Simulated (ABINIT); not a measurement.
# PbI2 (P-3m1): changed settings of a GW run in ABINIT

Aim: change inputs of a GW run on PbI2 (P-3m1) and see what moves.

Main program and level: ABINIT 10.8.3; PBE and many-body steps on it, plane waves.

### 1. Set-up

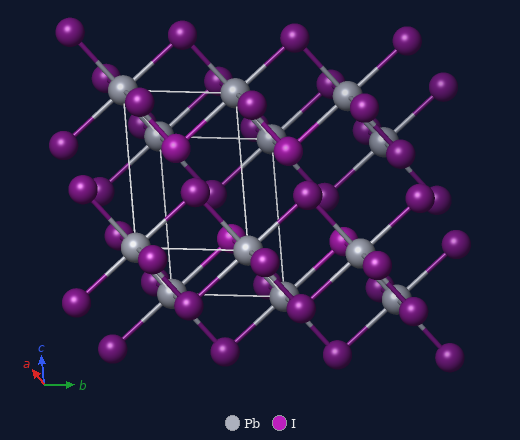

The starting structure, seen from a free direction (lead light grey, iodine pink). 1×2×1 cells are drawn. Some periodic images of atoms are drawn too.

The cell and positions come from the Crystallography Open Database and are kept as given unless a step says otherwise. Spin-orbit coupling is left out unless a step names it.

### 2. Screening, 3×3×2 mesh, 281 bands, screening to 152.4 eV

This step: ABINIT 10.8.3; RPA screening on PBE, plane waves, norm-conserving pseudopotentials.

The RPA dielectric matrix is built and inverted for each q.

The input, run.abi:

```
acell 3*1.0 Angstrom
rprim 
  4.554999999978 0.000000000005 0.000000000000
  -2.277499999993 3.944745714217 0.000000000000
  0.000000000000 0.000000000000 6.977000000000
ntypat 2
znucl 82 53
natom 3
typat 1 2 2
xred 
  0.000000000000 0.000000000000 0.000000000000
  0.333333333333 0.666666666667 0.265000000000
  0.666666666667 0.333333333333 0.735000000000
pp_dirpath "pseudos"
pseudos "Pb.upf, I.upf"
ecut 31
ngkpt 3 3 2
nshiftk 1
shiftk 0 0 0
kptopt 1
chksymbreak 0
istwfk *1
occopt 1
irdwfk 1
optdriver 3
nband 281
ecuteps 5.6
inclvkb 2
awtr 1
symchi 1
indata_prefix "in"
outdata_prefix "out"
tmpdata_prefix "tmp"
```

Started as:

```
$ OMP_NUM_THREADS=1 mpirun -n 8 abinit run.abi > log
```

The program printed:

```text
.Version 10.8.3 of ABINIT. v10.8.2 released Aug 2026.

 Symmetries : space group P-3 m 1 (#164); Bravais hP (primitive hexag.)
[... echo of the input left out ...]
== DATASET  1 ==================================================================
-   mpi_nproc: 8, omp_nthreads: 1 (-1 if OMP is not activated)

--- !DatasetInfo
iteration_state: {dtset: 1, }
dimensions: {natom: 3, nkpt: 6, mband: 281, nsppol: 1, nspinor: 1, nspden: 1, mpw: 7018, }
cutoff_energies: {ecut:  31.0, pawecutdg:  -1.0, }
electrons: {nelect:   2.80000000E+01, charge:   0.00000000E+00, occopt:   1.00000000E+00, tsmear:   1.00000000E-02, }

 SCREENING: Calculation of the susceptibility and dielectric matrices

 Based on a program developped by R.W. Godby, V. Olevano, G. Onida, and L. Reining.
 Incorporated in ABINIT by V. Olevano, G.-M. Rignanese, and M. Torrent.
.Using double precision arithmetic ; gwpc =  8

[... cell and pseudopotentials left out ...]
--------------------------------------------------------------------------------

 ==== K-mesh for the wavefunctions ====
 Number of points in the irreducible wedge :     6
[... list of points left out ...]
 Together with 12 symmetry operations and time-reversal symmetry
 yields    18 points in the full Brillouin Zone.

 ==== Q-mesh for the screening function ====
 Number of points in the irreducible wedge :     6
[... list of points left out ...]
 Together with 12 symmetry operations and time-reversal symmetry
 yields    18 points in the full Brillouin Zone.

 setmesh: FFT mesh size selected  =    27x   27x   48
          total number of points  =        34992

 vcoul_init : cutoff-mode = AUXILIARY_FUNCTION
 q-points for optical limit:   1
     1)      0.000010    0.000020    0.000030

- screening: taking advantage of time-reversal symmetry
- Maximum band index for partially occupied states nbvw = 14
- Remaining bands to be divided among processors   nbcw = 267
- Number of bands treated by each node ~33

 Number of electrons calculated from density =   28.0000; Expected =   28.0000
 average of density, n =  0.033097
 r_s =    1.9322
 omega_plasma =   17.5488 [eV]

 calculating chi0 at frequencies [eV] :
  1    0.000000E+00    0.000000E+00
  2    0.000000E+00    1.754883E+01

--------------------------------------------------------------------------------
  q-point number  1        q = ( 0.000000, 0.000000, 0.000000) [r.l.u.]
--------------------------------------------------------------------------------
[... chi0 elements left out ...]
 For q-point:  0.000010 0.000020 0.000030
  dielectric constant =   6.1388
  dielectric constant without local fields =   7.6806

  Average fulfillment of the sum rule on Im[epsilon] for q-point    1 :    114.37  [%]
[... wings left out ...]
  q-point number  2        q = ( 0.333333, 0.000000, 0.000000) [r.l.u.]
--------------------------------------------------------------------------------
[... chi0 elements left out ...]
  Average fulfillment of the sum rule on Im[epsilon] for q-point    2 :    122.38  [%]

 [... 4 further q-points ...]
```

Wall time 75 s (8 MPI ranks of Intel Xeon Platinum 8259CL at 2.50GHz (Skylake/Cascade Lake), shared host); peak memory 2.4 GiB.

Numbers from this step:

```
ε∞ with local fields, on this mesh, along the program's q direction : 6.139
the same without local fields                                       : 7.681
plasma frequency                                                    : 17.55 eV
plane waves in the screening matrix                                 : 537
```

Local fields lower ε∞ by 20 %. On a Γ-centred mesh this coarse the value itself is usually too large, while a short band sum pulls it down.

### 3. Base

The self-energy is evaluated for the states that the input lists, and the levels follow from it, in one-shot runs by the linearised quasiparticle equation.

This step: G0W0 on PBE, plane waves, norm-conserving pseudopotentials.

run.abi, as its differences from that of step 2:

```diff
@@ -24,8 +24,17 @@
 irdwfk 1
-optdriver 3
+optdriver 4
 nband 281
+gwcalctyp 0
+ecutsigx 31
+symsigma 1
+nkptgw 2
+kptgw 
+  0.0000000000 0.0000000000 0.5000000000
+  0.0000000000 0.0000000000 0.0000000000
+bdgw 
+  12 17
+  12 17
 ecuteps 5.6
-inclvkb 2
-awtr 1
-symchi 1
+irdscr 1
+ppmodel 1
 indata_prefix "in"
```

The program printed:

```text
.Version 10.8.3 of ABINIT. v10.8.2 released Aug 2026.

 Symmetries : space group P-3 m 1 (#164); Bravais hP (primitive hexag.)
[... echo of the input left out ...]
== DATASET  1 ==================================================================
-   mpi_nproc: 8, omp_nthreads: 1 (-1 if OMP is not activated)

--- !DatasetInfo
iteration_state: {dtset: 1, }
dimensions: {natom: 3, nkpt: 6, mband: 281, nsppol: 1, nspinor: 1, nspden: 1, mpw: 7018, }
cutoff_energies: {ecut:  31.0, pawecutdg:  -1.0, }
electrons: {nelect:   2.80000000E+01, charge:   0.00000000E+00, occopt:   1.00000000E+00, tsmear:   1.00000000E-02, }

 SIGMA: Calculation of the GW corrections

 Based on a program developped by R.W. Godby, V. Olevano, G. Onida, and L. Reining.
 Incorporated in ABINIT by V. Olevano, G.-M. Rignanese, and M. Torrent.
.Using double precision arithmetic ; gwpc =  8

[... cell and pseudopotentials left out ...]
--------------------------------------------------------------------------------

 ==== K-mesh for the wavefunctions ====
 Number of points in the irreducible wedge :     6
[... list of points left out ...]
 Together with 12 symmetry operations and time-reversal symmetry
 yields    18 points in the full Brillouin Zone.

 ==== Q-mesh for screening function ====
 Number of points in the irreducible wedge :     6
[... list of points left out ...]
 Together with 12 symmetry operations and time-reversal symmetry
 yields    18 points in the full Brillouin Zone.

 vcoul_init : cutoff-mode = AUXILIARY_FUNCTION
 q-points for optical limit:   1
     1)      0.000010    0.000020    0.000030
 setmesh: FFT mesh size selected  =    40x   40x   72
          total number of points  =       115200

 Number of electrons calculated from density =   28.0000; Expected =   28.0000
 average of density, n =  0.033097
 r_s =    1.9322
 omega_plasma =   17.5488 [eV]

 === KS Band Gaps ===
  >>>> For spin  1
   Minimum direct gap =   2.2206 [eV], located at k-point      :   0.0000  0.0000  0.5000
   Fundamental gap    =   2.2206 [eV], Top of valence bands at :   0.0000  0.0000  0.5000
                                       Bottom of conduction at :   0.0000  0.0000  0.5000
 SIGMA fundamental parameters:
 PLASMON POLE MODEL  1
 number of plane-waves for SigmaX                 6957
 number of plane-waves for SigmaC and W            537
 number of plane-waves for wavefunctions          6957
 number of bands                                   281
 number of independent spin polarizations            1
 number of spinorial components                      1
 number of k-points in IBZ                           6
 number of q-points in IBZ                           6
 number of symmetry operations                      12
 number of k-points in BZ                           18
 number of q-points in BZ                           18
 number of frequencies for dSigma/dE                 9
 frequency step for dSigma/dE [eV]                0.25
 number of omega for Sigma on real axis              0
 max omega for Sigma on real axis  [eV]           0.00
 zcut for avoiding poles [eV]                     0.10

 EPSILON^-1 parameters (SCR file):
 dimension of the eps^-1 matrix on file            537
 dimension of the eps^-1 matrix used               537
 number of plane-waves for wavefunctions          6957
 number of bands                                   281
 number of q-points in IBZ                           6
 number of frequencies                               2
 number of real frequencies                          1
 number of imag frequencies                          1

 matrix elements of self-energy operator (all in [eV])

 Perturbative Calculation

--- !SelfEnergy_ee
iteration_state: {dtset: 1, }
kpoint     : [   0.000,    0.000,    0.500, ]
spin       : 1
KS_gap     :    2.221
QP_gap     :    2.914
Delta_QP_KS:    0.694
data: !SigmaeeData |
     Band     E0 <VxcDFT>   SigX SigC(E0)      Z dSigC/dE  Sig(E)    E-E0       E
       12   0.543 -11.450 -14.019   1.713   0.778  -0.286 -12.116  -0.666  -0.123
       13   0.543 -11.450 -14.019   1.713   0.778  -0.286 -12.116  -0.666  -0.123
       14   1.299 -11.859 -13.771   1.101   0.786  -0.273 -12.496  -0.637   0.662
       15   3.520  -8.922  -5.802  -3.050   0.808  -0.237  -8.865   0.057   3.576
       16   4.474 -10.002  -6.950  -2.971   0.801  -0.248  -9.937   0.065   4.539
       17   4.474 -10.002  -6.950  -2.971   0.801  -0.248  -9.937   0.065   4.539

--- !SelfEnergy_ee
iteration_state: {dtset: 1, }
kpoint     : [   0.000,    0.000,    0.000, ]
spin       : 1
KS_gap     :    3.170
QP_gap     :    3.948
Delta_QP_KS:    0.779
data: !SigmaeeData |
     Band     E0 <VxcDFT>   SigX SigC(E0)      Z dSigC/dE  Sig(E)    E-E0       E
[...]
15   3.762  -9.089  -5.925  -3.056   0.805  -0.242  -9.002   0.087   3.849
       16   4.664 -10.191  -7.064  -3.021   0.799  -0.251 -10.107   0.084   4.748
       17   4.664 -10.191  -7.064  -3.021   0.799  -0.251 -10.107   0.084   4.748

== END DATASET(S) ==============================================================
================================================================================

 -outvars: echo values of variables after computation  --------
           etotal      0.0000000000E+00
            nband         281
             nkpt           6
          spgroup         164
 [... the other variables as echoed above ...]

 Calculation completed.
```

Elapsed: 46 s, on 8 MPI ranks; peak memory 2.7 GiB.

Numbers from this step:

| Property | Result |
| --- | --- |
| G0W0 gap on the points computed | 2.914 eV |
| starting gap on the mesh | 2.221 eV |
| k of the valence top | 0, 0, 0.5 |
| k of the conduction bottom | 0, 0, 0.5 |
| Z at the valence top | 0.786 |
| Z at the conduction bottom | 0.808 |
| least direct G0W0 gap on the computed points | 2.914 eV |

The gap on the mesh goes from 2.22 eV to 2.91 eV, a correction of +0.69 eV.

### 4. Coulomb singularity

run.abi, as its differences from that of step 3:

```diff
@@ -39,2 +39,3 @@
 ppmodel 1
+gw_icutcoul 0
 indata_prefix "in"
```

The program printed:

```text
.Version 10.8.3 of ABINIT. v10.8.2 released Aug 2026.

 Symmetries : space group P-3 m 1 (#164); Bravais hP (primitive hexag.)
[... echo of the input left out ...]
== DATASET  1 ==================================================================
-   mpi_nproc: 8, omp_nthreads: 1 (-1 if OMP is not activated)

--- !DatasetInfo
iteration_state: {dtset: 1, }
dimensions: {natom: 3, nkpt: 6, mband: 281, nsppol: 1, nspinor: 1, nspden: 1, mpw: 7018, }
cutoff_energies: {ecut:  31.0, pawecutdg:  -1.0, }
electrons: {nelect:   2.80000000E+01, charge:   0.00000000E+00, occopt:   1.00000000E+00, tsmear:   1.00000000E-02, }

 SIGMA: Calculation of the GW corrections

 Based on a program developped by R.W. Godby, V. Olevano, G. Onida, and L. Reining.
 Incorporated in ABINIT by V. Olevano, G.-M. Rignanese, and M. Torrent.
.Using double precision arithmetic ; gwpc =  8

[... cell and pseudopotentials left out ...]
--------------------------------------------------------------------------------

 ==== K-mesh for the wavefunctions ====
 Number of points in the irreducible wedge :     6
[... list of points left out ...]
 Together with 12 symmetry operations and time-reversal symmetry
 yields    18 points in the full Brillouin Zone.

 ==== Q-mesh for screening function ====
 Number of points in the irreducible wedge :     6
[... list of points left out ...]
 Together with 12 symmetry operations and time-reversal symmetry
 yields    18 points in the full Brillouin Zone.

 === Spherical cutoff ===

  Cutoff radius .........    15.3763 [Bohr]
  Volume of the sphere ..   15228.08 [Bohr^3]
 q-points for optical limit:   1
     1)      0.000010    0.000020    0.000030
 setmesh: FFT mesh size selected  =    40x   40x   72
          total number of points  =       115200

[...]
number of omega for Sigma on real axis              0
 max omega for Sigma on real axis  [eV]           0.00
 zcut for avoiding poles [eV]                     0.10

 EPSILON^-1 parameters (SCR file):
 dimension of the eps^-1 matrix on file            537
 dimension of the eps^-1 matrix used               537
 number of plane-waves for wavefunctions          6957
 number of bands                                   281
 number of q-points in IBZ                           6
 number of frequencies                               2
 number of real frequencies                          1
 number of imag frequencies                          1

 matrix elements of self-energy operator (all in [eV])

 Perturbative Calculation

--- !SelfEnergy_ee
iteration_state: {dtset: 1, }
kpoint     : [   0.000,    0.000,    0.500, ]
spin       : 1
KS_gap     :    2.221
QP_gap     :    2.846
Delta_QP_KS:    0.626
data: !SigmaeeData |
     Band     E0 <VxcDFT>   SigX SigC(E0)      Z dSigC/dE  Sig(E)    E-E0       E
       12   0.543 -11.450 -14.223   1.799   0.780  -0.282 -12.210  -0.759  -0.216
       13   0.543 -11.450 -14.223   1.799   0.780  -0.282 -12.210  -0.759  -0.216
       14   1.299 -11.859 -13.873   1.138   0.788  -0.269 -12.549  -0.690   0.609
[...]
--- !SelfEnergy_ee
iteration_state: {dtset: 1, }
kpoint     : [   0.000,    0.000,    0.000, ]
spin       : 1
KS_gap     :    3.170
QP_gap     :    3.945
Delta_QP_KS:    0.775
data: !SigmaeeData |
     Band     E0 <VxcDFT>   SigX SigC(E0)      Z dSigC/dE  Sig(E)    E-E0       E
[...]
16   4.664 -10.191  -7.098  -3.088   0.799  -0.252 -10.187   0.004   4.668
       17   4.664 -10.191  -7.098  -3.088   0.799  -0.252 -10.187   0.004   4.668

== END DATASET(S) ==============================================================
================================================================================

 -outvars: echo values of variables after computation  --------
           etotal      0.0000000000E+00
            nband         281
             nkpt           6
          spgroup         164
 [... the other variables as echoed above ...]

 Calculation completed.
```

The job ended after 46 s (8 MPI ranks; peak memory 2.7 GiB).

Numbers from this step:

```
G0W0 gap on the points computed              : 2.847 eV
starting gap on the mesh                     : 2.221 eV
k of the valence top                         : 0, 0, 0.5
k of the conduction bottom                   : 0, 0, 0.5
Z at the valence top                         : 0.788
Z at the conduction bottom                   : 0.807
least direct G0W0 gap on the computed points : 2.847 eV
```

Against G0W0 in ABINIT (3×3×2 mesh, 281 bands, screening to 152.4 eV, Godby-Needs plasmon pole), the gap moves by −0.067 eV.

### 5. The runs together

Times are wall times on 8 MPI ranks of Intel Xeon Platinum 8259CL at 2.50GHz (Skylake/Cascade Lake), shared host, good to a factor of about two. A run's time includes the screening step that it read.

```
                run   mesh  bands  screening cutoff (eV)  DFT gap (eV)  gap on the mesh (eV)  direct (eV)  ε∞ used   time
               base  3×3×2    281                  152.4         2.221                 2.914        2.914     6.14  2 min
Coulomb singularity  3×3×2    281                  152.4         2.221                 2.847        2.847     6.14  2 min
```

### 6. Outcome

```yaml
base: 2.914 eV
coulomb_singularity: 2.847 eV
known_limits: not at the basis limit; exchange with frozen shells missing; no spin-orbit coupling; coarse k mesh
```

What this shows: Coulomb singularity: −0.067 eV against base (keys changed: gw_icutcoul). Bands and cutoff are finite, so the gap is not at the basis limit. The miss can reach some tenths of an eV and take either sign; the mesh is an error of its own. In the G0W0 runs levels were corrected at 2 k points alone, so a gap called «on the mesh» is the least over those, and an edge elsewhere would be missed. The 3×3×2 mesh is coarse for this cell, which bears on the long-range parts of exchange and screening. Where an edge is built on 6p states of lead, bismuth or thallium, scalar-relativistic gaps usually stand too wide, by a few tenths to over one eV. The norm-conserving file of at least one element keeps a d shell over frozen s and p shells of the same row. Exchange with those shells is missing from the self-energy, an error of 0.3 to 0.9 eV in cases checked, whose sign depends on which edge lies on those atoms. The many-body steps are scalar-relativistic: spin-orbit coupling is not in them.

[Paths, hosts, dates, memory and timing lines, banners, echoed tables and standing remarks are left out of the program output.]

[Logs are printed without paths, hosts, clocks, repeated set-up lines and the standing remarks that a program may print on its own settings, such as how far it seeks lower states.]

[Runs of the session that timed out or met a known fault of the program may be left out.]

[Hosts, paths, dates, database ids (printed as entryN), source tags and the programs' standing remarks are cut or masked in the printed files.]

[G0W0 gaps are taken among the corrected bands and points alone; a level outside them can change the order at an edge.]

[Where the unnamed code stands beside ABINIT at settings called matched, ABINIT's density can come from a denser mesh and the files from another edition; pairs whose starting gaps differed by over 0.03 eV were left out, so agreement reads better than it is.]
